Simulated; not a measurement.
Geometry relaxation, with input and output: C$_{2}$Zr$_{2}$ (charge +1)

The run: geometry relaxation of C$_{2}$Zr$_{2}$, charge +1, multiplicity 2. Method and program: UKS PBE0-D4/def2-TZVP.

The geometry: PBE0-D4/def2-TZVP start. Figures and captions count atoms from 1; the log counts them from 0 in places.

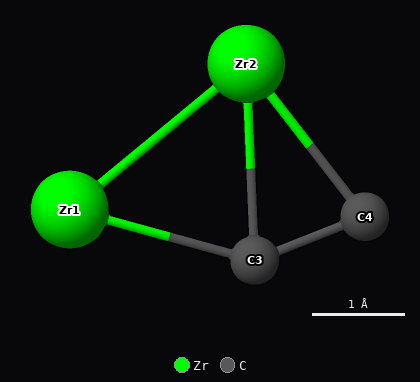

Figure 1. The structure as given in the input (ball-and-stick view, seen at a tilt; atoms are numbered from 1 in the order of the input). Sticks mark near contacts. Bond lengths as drawn: C–C 1.30 Å, C–Zr 2.09 to 2.16 Å and Zr–Zr 2.51 Å.

Input file
```yaml
crystal:
  periodic: [false, false, false]
  atoms:
    - {symbol: Zr, position_ang: [-0.346341, 1.754241, 0.278131]}
    - {symbol: Zr, position_ang: [-0.758048, -0.307241, -1.091833]}
    - {symbol: C, position_ang: [0.527483, -0.114462, 0.627693]}
    - {symbol: C, position_ang: [0.576896, -1.332539, 0.186008]}
basis:
  gaussian: {orbitals: def2-TZVP}
total_charge: 1
magnetization: {spin_polarized: true, initial_magnetization: 1}
hamiltonian: {xc: pbe0, dispersion: d4}
scf: {lower_state_search: "off"}
output: {orbitals: {seedname: orbitals}}
relax: {f_tol: 0.02, max_steps: 100}
```

Hardware: 4 threads of Arm Neoverse V1, 23 GiB of memory available, shared host.

Command:
```bash
dft run in.yaml --threads 4 --pin off --events-out ev --progress --plain --max-ram 3916MiB
```

The program's output
```
Functional definition: PBE0
  name "PBE0"
  cite "Adamo & Barone, J. Chem. Phys. 110, 6158 (1999) doi:10.1063/1.478522"
  cite "Perdew, Burke & Ernzerhof, Phys. Rev. Lett. 77, 3865 (1996) doi:10.1103/PhysRevLett.77.3865"
  parent pbe
  parameter a = 0.25
  parameter kappa = 0.804
  parameter beta = 0.06672455060314922
  exchange = (1 - a)*pbe_x(kappa = kappa, mu = beta*pi^2/3) + a*exact_x
  correlation = pbe_c(beta = beta)
these checks for a lower state are left out or cut short: stability, starts, cluster_reference, orbital_swaps, neighbouring_geometries, increment
1158 factors; their error is unknown
mean field evaluation 1: about -4548.5638 eV, gradient 1.2e2 eV
mean field evaluation 2: about -3948.2109 eV, gradient 2.4e2 eV
mean field evaluation 4: about -4585.0916 eV, gradient 7.1e1 eV
mean field evaluation 8: about -4619.8862 eV, gradient 2.1e0 eV
mean field evaluation 16: about -4620.0172 eV, gradient 3.0e-1 eV
mean field evaluation 32: about -4620.1214 eV, gradient 7.4e-2 eV
mean field -4620.12553144 eV, -169.7864816468 hartree, gradient 2.5e-6 eV, S^2 0.969007; 0 other end points of the search recorded, 0 dependent functions left out
the calculation of the forces begins
reference -4620.12556382 eV, -169.7864828368 hartree; 18, 17 occupied and 124, 125 virtual orbitals, 1158 factors
relax step   1: F+E_penalty+E_count = -4620.24208457 eV  Δ(F+E_penalty+E_count) = +0.000e0 eV  max|allowed force component| = 1.819e0 eV/Å  Δτ_max = 0.0000 Å  (189 SCF iters, accepted)
these checks for a lower state are left out or cut short: stability, starts, cluster_reference, orbital_swaps, neighbouring_geometries, increment
1158 factors; their error is unknown
mean field -4620.24660392 eV, -169.7909309785 hartree, gradient 4.4e-6 eV, S^2 1.252897; 0 other end points of the search recorded, 0 dependent functions left out
the calculation of the forces begins
reference -4620.24663700 eV, -169.7909321941 hartree; 18, 17 occupied and 124, 125 virtual orbitals, 1158 factors
relax step   2: F+E_penalty+E_count = -4620.36365802 eV  Δ(F+E_penalty+E_count) = -1.216e-1 eV  max|allowed force component| = 7.161e-1 eV/Å  Δτ_max = 0.1518 Å  (87 SCF iters, accepted)
these checks for a lower state are left out or cut short: stability, starts, cluster_reference, orbital_swaps, neighbouring_geometries, increment
1158 factors; their error is unknown
mean field evaluation 64: about -4620.2877 eV, gradient 2.9e-3 eV
mean field -4620.28772659 eV, -169.7924422087 hartree, gradient 2.2e-6 eV, S^2 1.116644; 0 other end points of the search recorded, 0 dependent functions left out
the calculation of the forces begins
reference -4620.28775922 eV, -169.7924434077 hartree; 18, 17 occupied and 124, 125 virtual orbitals, 1158 factors
relax step   3: F+E_penalty+E_count = -4620.40480436 eV  Δ(F+E_penalty+E_count) = -4.115e-2 eV  max|allowed force component| = 3.870e-1 eV/Å  Δτ_max = 0.0383 Å  (67 SCF iters, accepted)
these checks for a lower state are left out or cut short: stability, starts, cluster_reference, orbital_swaps, neighbouring_geometries, increment
1158 factors; their error is unknown
mean field -4620.29342591 eV, -169.7926516546 hartree, gradient 2.6e-6 eV, S^2 1.059515; 0 other end points of the search recorded, 0 dependent functions left out
the calculation of the forces begins
reference -4620.29345842 eV, -169.7926528495 hartree; 18, 17 occupied and 124, 125 virtual orbitals, 1158 factors
relax step   4: F+E_penalty+E_count = -4620.41050225 eV  Δ(F+E_penalty+E_count) = -5.698e-3 eV  max|allowed force component| = 1.425e-1 eV/Å  Δτ_max = 0.0296 Å  (66 SCF iters, accepted)
these checks for a lower state are left out or cut short: stability, starts, cluster_reference, orbital_swaps, neighbouring_geometries, increment
1158 factors; their error is unknown
mean field -4620.28132445 eV, -169.7922069344 hartree, gradient 2.4e-6 eV, S^2 1.165971; 0 other end points of the search recorded, 0 dependent functions left out
the calculation of the forces begins
reference -4620.28135706 eV, -169.7922081329 hartree; 18, 17 occupied and 124, 125 virtual orbitals, 1158 factors
relax step   5: F+E_penalty+E_count = -4620.39857393 eV  Δ(F+E_penalty+E_count) = +1.193e-2 eV  max|allowed force component| = 3.712e-1 eV/Å  Δτ_max = 0.0791 Å  (67 SCF iters, rejected (line search))
these checks for a lower state are left out or cut short: stability, starts, cluster_reference, orbital_swaps, neighbouring_geometries, increment
1158 factors; their error is unknown
mean field evaluation 96: about -4620.2952 eV, gradient 8.6e-3 eV
mean field -4620.29523864 eV, -169.7927182715 hartree, gradient 8.6e-6 eV, S^2 1.087992; 0 other end points of the search recorded, 0 dependent functions left out
the calculation of the forces begins
reference -4620.29527115 eV, -169.7927194661 hartree; 18, 17 occupied and 124, 125 virtual orbitals, 1158 factors
relax step   6: F+E_penalty+E_count = -4620.41234567 eV  Δ(F+E_penalty+E_count) = -1.843e-3 eV  max|allowed force component| = 3.726e-2 eV/Å  Δτ_max = 0.0178 Å  (53 SCF iters, accepted)
these checks for a lower state are left out or cut short: stability, starts, cluster_reference, orbital_swaps, neighbouring_geometries, increment
1158 factors; their error is unknown
mean field -4620.29537005 eV, -169.7927231007 hartree, gradient 2.6e-6 eV, S^2 1.081132; 0 other end points of the search recorded, 0 dependent functions left out
the calculation of the forces begins
reference -4620.29540257 eV, -169.7927242956 hartree; 18, 17 occupied and 124, 125 virtual orbitals, 1158 factors
relax step   7: F+E_penalty+E_count = -4620.41247353 eV  Δ(F+E_penalty+E_count) = -1.279e-4 eV  max|allowed force component| = 1.129e-2 eV/Å  Δτ_max = 0.0054 Å  (57 SCF iters, accepted)
```

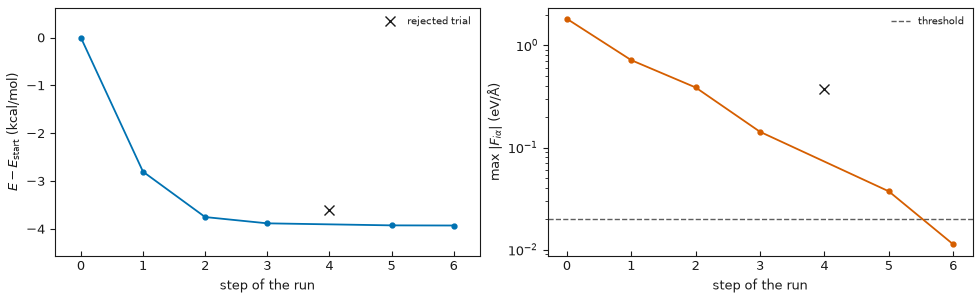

Figure 2. Progress of the relaxation, step by step (the first geometry is step 0 here and step 1 in the log).

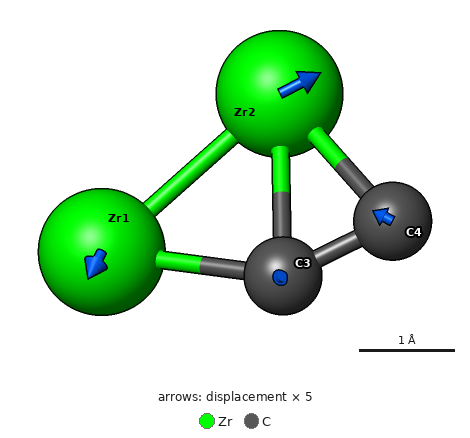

Figure 3. The starting structure with the displacements as blue arrows, magnified 5 times (ball-and-stick view, seen at a tilt). The two geometries are laid on each other by the best rigid fit. Zr2 moves most after the best rigid fit: 0.10 Å. By element the largest moves are Zr 0.10 Å, C 0.05 Å. Among the contacts that change: Zr1–Zr2 2.509 → 2.670 Å, Zr2–C4 2.113 → 2.054 Å, Zr2–C3 2.156 → 2.192 Å, Zr1–C3 2.092 → 2.076 Å. Among the angles that change: Zr1–C3–Zr2 72.4° → 77.4°, Zr2–C4–C3 74.1° → 78.3°, Zr2–C3–C4 70.5° → 66.5°. After 6 geometry steps the energy has fallen by 3.93 kcal/mol. Largest force component: 1.8 eV/Å at the start, 0.011 eV/Å at the end. The line search rejected the trial step at point 4 (counted from 0) and went back. (Atoms are counted from 1 in the order of the input.)

```
Total energy: -4620.41250604 eV, -169.7970277690 hartree
Atom 0 at    -0.302959     1.791108     0.328065 Å, force     0.002014    -0.002479     0.001975 eV/Å
Atom 1 at    -0.764730    -0.400525    -1.125740 Å, force     0.007060    -0.005288     0.006487 eV/Å
Atom 2 at     0.499587    -0.098490     0.639781 Å, force    -0.002559    -0.003524    -0.006036 eV/Å
Atom 3 at     0.568093    -1.292094     0.157893 Å, force    -0.006514     0.011291    -0.002426 eV/Å
Dipole moment:    -0.684015     0.908265    -0.446911 e Å
Checks for a lower state left out: stability, starts, cluster_reference, orbital_swaps, neighbouring_geometries, increment
```

Trajectory as extended XYZ (Å, eV, eV/Å), 7 frames, from step=1 to step=7
```
4
Properties=species:S:1:pos:R:3:forces:R:3 step=1 energy=-4620.24208
Zr   -0.3463    1.7542    0.2781    0.4859   1.2484   1.0538
Zr   -0.7580   -0.3072   -1.0918   -0.5093  -1.8192  -1.3482
C     0.5275   -0.1145    0.6277    0.2671  -0.5455   0.2694
C     0.5769   -1.3325    0.1860   -0.2436   1.1163   0.0250
4
Properties=species:S:1:pos:R:3:forces:R:3 step=2 energy=-4620.36366
Zr   -0.2824    1.8283    0.3561   -0.0382  -0.5759  -0.1609
Zr   -0.7876   -0.4385   -1.1620    0.6013   0.0962   0.7161
C     0.4786   -0.0986    0.6416   -0.0340   0.1546  -0.2288
C     0.5914   -1.2912    0.1643   -0.5291   0.3250  -0.3264
4
Properties=species:S:1:pos:R:3:forces:R:3 step=3 energy=-4620.40480
Zr   -0.3016    1.7987    0.3413   -0.0314  -0.1580  -0.0965
Zr   -0.7716   -0.4102   -1.1435    0.2986   0.0373   0.3870
C     0.5065   -0.0934    0.6327   -0.0645  -0.0379  -0.1143
C     0.5667   -1.2951    0.1695   -0.2027   0.1586  -0.1762
4
Properties=species:S:1:pos:R:3:forces:R:3 step=4 energy=-4620.41050
Zr   -0.3104    1.7848    0.3257    0.0412   0.1425   0.0757
Zr   -0.7609   -0.3917   -1.1232   -0.0733  -0.1341  -0.1266
C     0.5105   -0.0970    0.6340   -0.0037  -0.0598   0.0406
C     0.5607   -1.2962    0.1635    0.0359   0.0514   0.0102
4
Properties=species:S:1:pos:R:3:forces:R:3 step=5 energy=-4620.39857 accepted=F
Zr   -0.2713    1.7941    0.3166   -0.1207  -0.0470  -0.0328
Zr   -0.7804   -0.4156   -1.1193    0.0287   0.1666   0.0235
C     0.4452   -0.1132    0.6755    0.0995   0.2516   0.0015
C     0.6065   -1.2654    0.1273   -0.0074  -0.3712   0.0078
4
Properties=species:S:1:pos:R:3:forces:R:3 step=6 energy=-4620.41235
Zr   -0.3006    1.7917    0.3271   -0.0093  -0.0172  -0.0068
Zr   -0.7665   -0.4016   -1.1258    0.0307   0.0139   0.0373
C     0.4955   -0.0996    0.6432   -0.0015  -0.0066  -0.0304
C     0.5715   -1.2905    0.1556   -0.0199   0.0099  -0.0001
4
Properties=species:S:1:pos:R:3:forces:R:3 step=7 energy=-4620.41247
Zr   -0.3030    1.7911    0.3281    0.0020  -0.0025   0.0020
Zr   -0.7647   -0.4005   -1.1257    0.0071  -0.0053   0.0065
C     0.4996   -0.0985    0.6398   -0.0026  -0.0035  -0.0060
C     0.5681   -1.2921    0.1579   -0.0065   0.0113  -0.0024
```

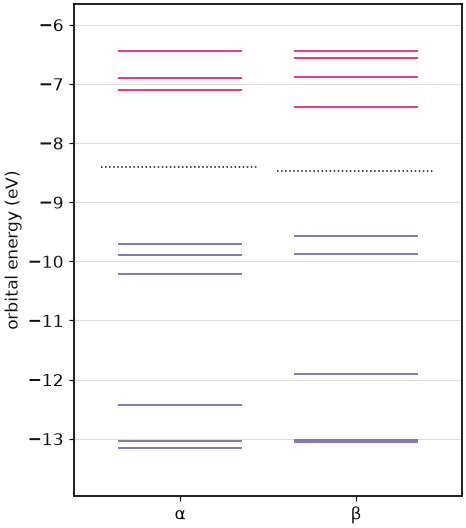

Figure 4. Orbital energies near the frontier for α and β spins; the dotted line parts filled from empty levels, and levels within 0.02 eV of each other stand side by side. α: highest filled −9.70 eV, lowest empty −7.11 eV, 2.59 eV apart; β: highest filled −9.57 eV, lowest empty −7.38 eV, 2.19 eV apart.

Key numbers

```json
{"quantity": "outcome", "value": "converged"}
{"quantity": "total energy", "value": "−4620.4125 eV"}
{"quantity": "mean-field energy", "value": "−4620.2954 eV"}
{"quantity": "dispersion energy", "value": "−0.1171 eV"}
{"quantity": "⟨S²⟩", "value": "1.081"}
{"quantity": "HOMO (either spin)", "value": "−9.57 eV"}
{"quantity": "LUMO (either spin)", "value": "−7.38 eV"}
{"quantity": "largest force (length of the vector) at the end", "value": "0.013 eV/Å"}
{"quantity": "wall time", "value": "34 s (CPU time 2.1 min)"}
{"quantity": "peak memory", "value": "0.36 GiB"}
```

Notes

⟨S²⟩ is 1.08 against 0.75 for a pure state: the solution is spin-contaminated.
